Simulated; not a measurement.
# Rb2TlNiF6: densities and their differences, part 2 of 4

Aim: see in Rb2TlNiF6 how the density differs from that of free atoms, which states sit where, where a hole goes and how the functional moves the density. The geometry is as listed and is not relaxed.

DFT PBE, scalar-relativistic, plane waves, PAW. Earlier steps stand in the parts before.

## Step 4: Energy-resolved densities and projections

The windows are set from the levels of the base run, in eV from its Fermi level.

Input file input.yaml:

```yaml
crystal:
  lattice:
    - [0.0, 4.4578213805, 4.4578213805]
    - [4.4578213805, 0.0, 4.4578213805]
    - [4.4578213805, 4.4578213805, 0.0]
  atoms:
    - { symbol: Rb, position: [0.25, 0.25, 0.25] }
    - { symbol: Rb, position: [0.75, 0.75, 0.75] }
    - { symbol: Tl, position: [0.5, 0.5, 0.5], spin: -0.06 }
    - { symbol: Ni, position: [0.0, 0.0, 0.0], spin: 1.02 }
    - { symbol: F, position: [0.218012, 0.218012, 0.781988], spin: 0.01 }
    - { symbol: F, position: [0.218012, 0.781988, 0.781988], spin: 0.01 }
    - { symbol: F, position: [0.781988, 0.781988, 0.218012], spin: 0.01 }
    - { symbol: F, position: [0.218012, 0.781988, 0.218012], spin: 0.01 }
    - { symbol: F, position: [0.781988, 0.218012, 0.781988], spin: 0.01 }
    - { symbol: F, position: [0.781988, 0.218012, 0.218012], spin: 0.01 }
magnetization:
  spin_polarized: true
basis:
  ecutwfc: 420
  fft_grid_basis: typed
kpoints:
  mp_grid: { grid: [6, 6, 6] }
hamiltonian:
  xc: pbe
  pseudopotentials: { kind: paw }
scf:
  occupations: { method: gaussian, width: 0.05 }
  n_extra_bands: 12
output:
  forces: true
  stress: false
  eigenvalues: true
  bader: false
  write_density: false
  volumetric_format: npy
  populations: true
  band_densities:
    - { e_range: [-0.25, 0.25] }
    - { e_range: [-1.2, 0.0] }
    - { e_range: [0.0, 1.2] }
    - { e_range: [-3.42, -2.27] }
    - { e_range: [-2.27, -1.13] }
    - { e_range: [-3.43, 2.1] }
    - { e_range: [-6.69, -3.9] }
  dos:
    e_range: [-30, 8]
    de: 0.02
    method: { smearing: { sigma: 0.03, scheme: gaussian } }
    projected: { site_lists: { F: [F], Ni: [Ni], Rb: [Rb], Tl: [Tl] } }
checkpoint:
  read: start.run
  write: ck
  compress: false
  write_wavefunctions: false
  write_every: 100000
```

The run is started by

```bash
> dft run input.yaml --threads 2 --pin off --max-ram 4096MiB --backend cpu --events-out ev --progress --plain --runs-dir out
```

What it wrote:

```text
Warning: checkpoint.read: spin seed differs: saved ca82b9907305…, current 350f72d2909d…; the loaded state replaces the seed-built initial guess (but the starting_ns of a DFT+U solve that opens without the state's occupation matrices), so the run may converge into the producing seed's basin, or, where the symmetry group that follows from this deck's starting moments and starting_ns does not hold the saved magnetisation, lose that magnetisation at its first build. Where atoms have moved since the state was saved, this difference can also decide whether moments are moved with them. A self-consistent run of this deck without the state starts from its starting moments and, under a DFT+U term, its starting_ns
Warning: RAYON_NUM_THREADS=2 ignored (pool sized by the plan → 2); use --threads N
scf.n_extra_bands = 12 over 46 filled bands (N_el = 91.0): the run solves 58 bands
Engine: dft, aarch64-unknown-linux-gnu
Pseudopotentials: kind: paw
Pseudopotential: Rb, paw, valence charge 9, recommended cutoff 420 eV (normal), Rb.paw
Pseudopotential: Tl, paw, valence charge 13, recommended cutoff 420 eV (normal), Tl.paw
Pseudopotential: Ni, paw, valence charge 18, recommended cutoff 420 eV (normal), Ni.paw
Pseudopotential: F, paw, valence charge 7, recommended cutoff 420 eV (normal), F.paw
Functional definition: PBE
  parameter kappa = 0.804
  parameter beta = 0.06672455060314922
  exchange = pbe_x(kappa = kappa, mu = beta*pi^2/3)
  correlation = pbe_c(beta = beta)
Crystal: 10 atoms, lattice volume = 177.173 Å³
Basis set: ecut = 420 eV, 3479 PW (Γ), exchange–correlation on 90×90×90 points (8 copies of the dense FFT grid, shifted against one another)
Bands: 58, of which v1, the nominal top of the filled ones, is band 46 counted from 1 (45 counted from 0)
Symmetry: 48 space group operations
Space group: Fm-3m (ITA 225), of the structure as read, at distance tolerance 5.6e-5 Å
Magnetic group: BNS 225.116 (UNI 1618), of the structure as read, at distance tolerance 5.6e-5 Å
k-points: 16 of 216
Non-local potential: Rb, projectors of the file, l = 0: 3, l = 1: 2, l = 2: 2
Non-local potential: Tl, projectors of the file, l = 0: 2, l = 1: 2, l = 2: 2, l = 3: 1
Non-local potential: Ni, projectors of the file, l = 0: 3, l = 1: 2, l = 2: 3, l = 3: 1
Non-local potential: F, projectors of the file, l = 0: 2, l = 1: 2, l = 2: 1
PAW form: soft (Blöchl's): semilocal exchange-correlation on the pseudo side does not see the compensation charge
PAW one-centre angular grid: Rb, 110 points (default); XC on 64 Gauss nodes
PAW one-centre angular grid: Tl, 590 points (default); XC on 64 Gauss nodes
PAW one-centre angular grid: Ni, 590 points (default); XC on 64 Gauss nodes
PAW one-centre angular grid: F, 110 points (default); XC on 64 Gauss nodes
Initial density: read from a saved state, or passed on in memory by an earlier SCF of this step, an earlier step, the calling program or the single point that the run made first
Stability of the state it starts from, as read at its close in the collinear treatment: not read negative (Ritz values of 1 − χ₀K, real part plus size of imaginary part, from 0.86 to 0.90, by its mixing steps under the symmetry group of the SCF that read it); its run was given moments
Starting moments: Σ|m| = 1.14 μB on 8 of 10 sites; this step starts from the density that it was given
Initial wavefunctions: pseudopotential atomic-orbital guess
Functional: x = pbe(κ = 0.804, μ = 0.2195149727645171), c = pbe(β = 0.06672455060314922)
iter 1 solved again at ethr=9.31e-8 eV; its pass at ethr=3.10e-3 eV (dr2=8.48e-5 eV) is discarded
SCF iter   1: F=—  HF=-28673.906900 eV  |F-HF|=—  |Δ(HF+E_count)|=         —  Δρ=4.03e-6 (↑3.78e-6 ↓4.03e-6)  dr2=1.17e-7  dr2_m=7.84e-11  M=1.000 μB ∫|m|=1.344 μB  β_m=0.30  ethr=9.31e-8  ⟨swp⟩=3.8  Hψ=13534  notcnv=0
preconditioner: auto → Resta (q_TF=auto, 2.442 Å⁻¹)  ε∞=3.7  [insulator: Δε(μ)=0.077 eV  Ē_g=15.502 eV  σ=0.050 eV  W_gap=0.71  n_scr=58 (ndim 8)  ℏωp=25.4 eV  f_vac=0.092  D(μ)=2.79/eV (n_scr^D=14)  ε∞_Penn≈3.7]
spin=Collinear: Resta preconditioning applied to the charge; magnetization (m = ρ↑ − ρ↓) channel mixes plain (no charge-response kernel on spin).
SCF iter   2: F=-28673.906900 eV  HF=-28673.906900 eV  |F-HF|=5.46e-8  |Δ(HF+E_count)|=   6.84e-8  Δρ=4.32e-6 (↑4.32e-6 ↓3.37e-6)  dr2=7.32e-8  dr2_m=5.80e-10  M=1.000 μB ∫|m|=1.344 μB  ethr=1.10e-10  ⟨swp⟩=5.4  Hψ=9078  notcnv=0
SCF 1 converged in 2 iterations: F = -28673.906900 eV  dr2 = 7.32e-8
SCF converged after 2 iterations
Magnetization: 1.0000 μB (46.0000 up, 45.0000 down)
Absolute magnetization: 1.3272 μB (∫|ρ↑−ρ↓|, with the PAW one-centre terms)
Spin contamination: 0.1136 ħ² per cell (⟨S²⟩ above its minimum at these occupations)
Per-site moments (μB) at R_I (Å): [(-6.061446984158787e-5, 1.3055752795301665), (-6.061446984153914e-5, 1.3055752795301665), (-0.05660428825803718, 1.0370680117416584), (1.0225374418997182, 0.8017833077145919), (0.005358030028238045, 0.801783307714592), (0.005358030028237982, 0.8017833077145919), (0.005358030028237865, 0.8017833077145919), (0.005358030028237905, 0.801783307714592), (0.0053580300282378744, 0.8017833077145919), (0.005358030028238034, 0.801783307714592)]
Free energy (F): -28673.906900 eV
Harris-Foulkes:  -28673.906900 eV  (|F-HF|=5.46e-8)
Internal energy: -28673.903410 eV  (E = F + TS)
E sigma→0 (E₀):  -28673.905155 eV
Entropy (-TS):   -0.003490 eV (-0.349 meV/atom)
Fermi energy:    4.694598 eV
--- Per-component energies (eV) ---
  E_band       = -871.323976
  E_kinetic    = 2229.659979
  E_local      = -11998.517662  (includes V_loc(G=0)·N_el)
  E_nonlocal   = 1741.807076
  E_hartree    = 4776.901597
  E_xc         = -1054.168556
  E_vxc        = -1136.738124  (∫ρ·V_xc dr)
  E_paw        = -18229.530418  (= ΣΔE_a)
  E_vpaw       = -1261.369839  (= ΣTr[D̂ρ^β])
  E_aug_tail   = 0.012248  (compensation charges beyond the density's cutoff)
  E_ewald      = -6140.067675
  E_smearing   = -0.003490  (= −TS)
  E_closure    = 0.000000  (closes the sum)
  Σ components = -28673.906900   (vs F -28673.906900, Δ=0.00e0)
--- Forces (eV/Å), atoms counted from 1 ---
  atom   1  Rb     0.00000000     0.00000000     0.00000000
  atom   2  Rb    -0.00000000    -0.00000000     0.00000000
  atom   3  Tl     0.00000000     0.00000000    -0.00000000
  atom   4  Ni     0.00000000    -0.00000000     0.00000000
  atom   5  F      0.00000000    -0.00000000    -0.04063765
  atom   6  F      0.04063765    -0.00000000     0.00000000
  atom   7  F      0.00000000    -0.00000000     0.04063765
  atom   8  F     -0.00000000    -0.04063765     0.00000000
  atom   9  F      0.00000000     0.04063765    -0.00000000
  atom  10  F     -0.04063765     0.00000000     0.00000000
  max |Σ_I F_I| component: 6.94e-18 eV/Å
--- Band table (eV; the first three rows and the last of 32) ---
  k-point 0 ↑: bands = ["-99.3044", "-59.6648", "-59.6648", "-59.6648", "-20.4558", "-20.4182", "-17.5031", "-17.1260", "-17.1260", "-17.1260", "-17.0484", "-17.0484", "-5.0384", "-5.0384", "-5.0384", "-4.9622", "-4.9622", "-4.5436", "-4.5436", "-4.5436", "-4.5261", "-4.5261", "-4.5261", "-1.9667", "-0.0625", "-0.0625", "0.1599", "0.1599", "0.1599", "0.6593", "0.6593", "0.6593", "1.8301", "1.8301", "1.8301", "1.9121", "1.9121", "1.9121", "2.3060", "2.3060", "2.3060", "3.2698", "3.7236", "3.7236", "3.7236", "4.7402", "4.7402", "10.0562", "10.0562", "10.0562", "10.5086", "11.6500", "11.6500", "14.0384", "14.0384", "14.0384", "14.5533", "14.9232"]
  k-point 1 ↑: bands = ["-99.3044", "-59.6648", "-59.6648", "-59.6648", "-20.4523", "-20.4198", "-17.4982", "-17.1366", "-17.1257", "-17.1257", "-17.0490", "-17.0490", "-5.0250", "-5.0250", "-5.0046", "-4.9609", "-4.9609", "-4.5752", "-4.5596", "-4.5596", "-4.5115", "-4.5115", "-4.4901", "-1.8508", "-0.2459", "-0.2459", "-0.0229", "0.3796", "0.3796", "0.6144", "0.6517", "0.6517", "1.6844", "1.8072", "1.8072", "1.8479", "1.9237", "1.9237", "2.2682", "2.2682", "2.2865", "3.5760", "3.7196", "3.7269", "3.7269", "4.6570", "4.6570", "9.6706", "10.2055", "10.2055", "11.2238", "11.8256", "11.8256", "13.7046", "13.9168", "13.9168", "14.1673", "14.8034"]
  k-point 2 ↑: bands = ["-99.3044", "-59.6648", "-59.6648", "-59.6648", "-20.4434", "-20.4248", "-17.4872", "-17.1591", "-17.1252", "-17.1252", "-17.0501", "-17.0501", "-4.9972", "-4.9972", "-4.9581", "-4.9581", "-4.9410", "-4.5792", "-4.5792", "-4.5696", "-4.4958", "-4.4958", "-4.4802", "-1.5301", "-0.4737", "-0.4216", "-0.4216", "0.5143", "0.6219", "0.6219", "0.6476", "0.6476", "1.3966", "1.7634", "1.7634", "1.8893", "1.9519", "1.9519", "2.1864", "2.1864", "2.2417", "3.6943", "3.7316", "3.7316", "4.0449", "4.4937", "4.4937", "9.4633", "10.5055", "10.5055", "12.0327", "12.3238", "12.3238", "13.5121", "13.6892", "13.6892", "13.7100", "14.0226"]
  k-point 15 ↓: bands = ["-97.9219", "-58.3186", "-58.3186", "-58.3186", "-20.4349", "-20.4289", "-17.4707", "-17.1339", "-17.1140", "-17.1097", "-17.0575", "-17.0289", "-5.0235", "-4.9864", "-4.9862", "-4.9819", "-4.9669", "-4.6282", "-4.5958", "-4.5772", "-4.4853", "-4.4626", "-4.4209", "-1.3088", "-0.4648", "0.2466", "0.2528", "0.3289", "0.5301", "0.6316", "0.6516", "0.7545", "1.4905", "1.6652", "1.7290", "1.7499", "1.7805", "1.7972", "2.1363", "2.1691", "2.2551", "3.4725", "4.2414", "4.2835", "4.3089", "6.1400", "6.6827", "9.9458", "10.3547", "10.5926", "12.3798", "12.4331", "12.4844", "13.4364", "13.8170", "13.9765", "14.0276", "14.4409"]
--- Löwdin populations: 10 sites ---
  site symbol       q [e]    m [muB]
     0     Rb      8.1305    -0.0024
     1     Rb      8.1305    -0.0024
     2     Tl     12.4012    -0.1015
     3     Ni     16.6291     1.0168
     4      F      7.5736     0.0143
     5      F      7.5736     0.0143
     6      F      7.5736     0.0143
     7      F      7.5736     0.0143
     8      F      7.5736     0.0143
     9      F      7.5736     0.0143
  spilling = 0.002933 (of n_electrons = 91.000000)
--- Band densities, each state counted as filled ---
  window                                       electrons  max residual (eV)  cut levels
  e_range: [-0.25, 0.25]             1.143519 + 0.000000             1.3e-4           0
  e_range: [-1.2, 0]                 4.555556 + 3.787037             5.3e-6           0
  e_range: [0, 1.2]                  0.953704 + 0.000000             2.0e-4           0
  e_range: [-3.42, -2.27]            9.000000 + 9.000000             4.5e-6           0
  e_range: [-2.27, -1.13]            0.740741 + 0.277778             3.9e-6           0
  e_range: [-3.43, 2.1]            15.000000 + 15.000000             2.0e-4           0
  e_range: [-6.69, -3.9]             9.000000 + 9.000000             2.7e-6           0
```

Wall time 19 s (2 threads of Arm Neoverse N1, shared host); peak memory 0.62 GiB.

```csv
window (eV from the Fermi level),what it holds,electrons a cell,main Löwdin character
−6.7 to −3.9 eV,a separate group of bands,18.00,F 2p (80 %) and Ni 3d (15 %)
−3.4 to +2.1 eV,a separate group of bands,30.00,F 2p (70 %) and Ni 3d (25 %)
−3.4 to −2.3 eV,the lower third of the occupied valence band,18.00,F 2p (over 95 %)
−2.3 to −1.1 eV,the middle third of the occupied valence band,1.02,"Tl 6s (40 %), Ni 3d (25 %) and F 2p (25 %)"
−1.2 to 0.0 eV,the filled states just under the Fermi level,8.34,Ni 3d (65 %) and F 2p (25 %)
−0.25 to +0.25 eV,the states at the Fermi level,1.14,Ni 3d (55 %) and F 2p (40 %)
0.0 to +1.2 eV,the empty states just over the Fermi level,0.95,"F 2p (45 %), Ni 3d (40 %) and Tl 6s (15 %)"
```

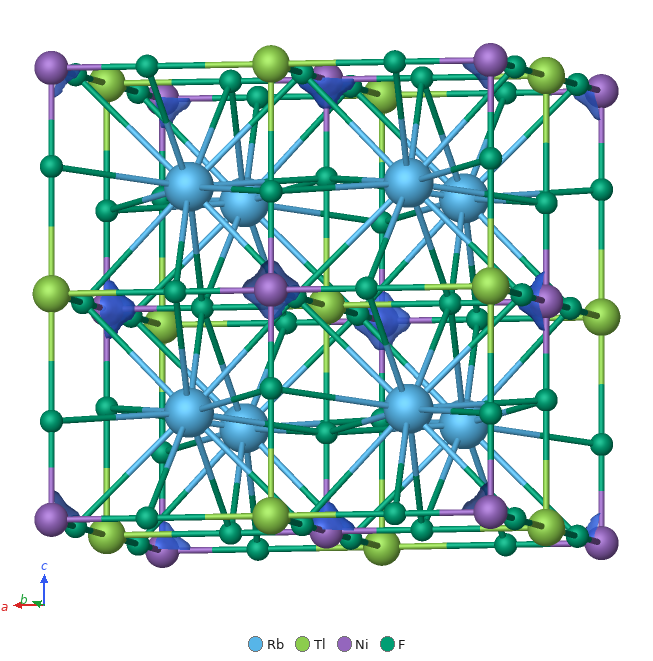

Density of the Kohn–Sham states from −0.25 to +0.25 eV about the Fermi level (the states at the Fermi level), scaled to one electron a cell: blue surface at 0.4 1/Å³, in the conventional cell seen at an oblique angle.

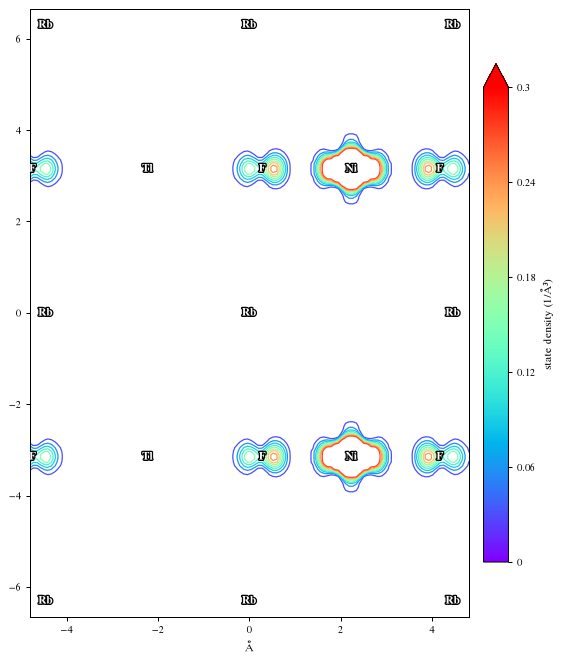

Second picture: a map on the (011) plane of the conventional cell.

What is the character of these states?

Projected on a minimal set of atomic orbitals (Löwdin), they are Ni 3d (55 %) and F 2p (40 %).
In space (atomic cells sized by Bader volumes) the density divides as Ni about 55 %, F about 40 %, Tl little and Rb little.
Its net spin polarisation is +100 % (up less down).
The states are tightly held on the atoms.

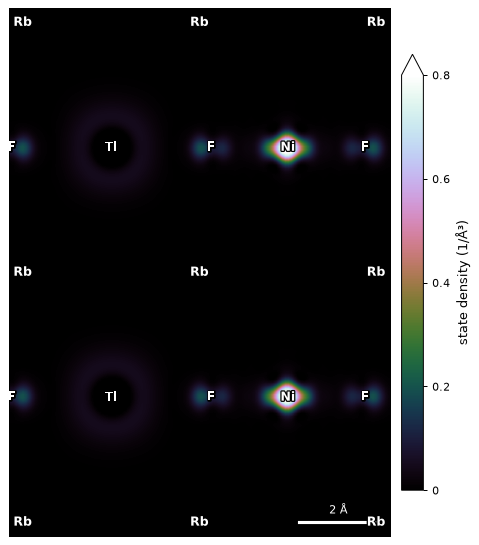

Density of the Kohn–Sham states from −2.3 to −1.1 eV about the Fermi level (the middle third of the occupied valence band), scaled to one electron a cell: a map on the (110) plane of the conventional cell.

Which atoms and orbitals make up these states?

- Löwdin projections on the PAW files' atomic orbitals give Tl 6s (40 %), Ni 3d (25 %) and F 2p (25 %).
- In space (atomic cells sized by Bader volumes) the density divides as F about 35 %, Tl about 35 %, Ni about 25 % and Rb little.
- Its net spin polarisation is +45 % (up less down).
- The states are tightly held on the atoms.

[end of part 2 of 4]
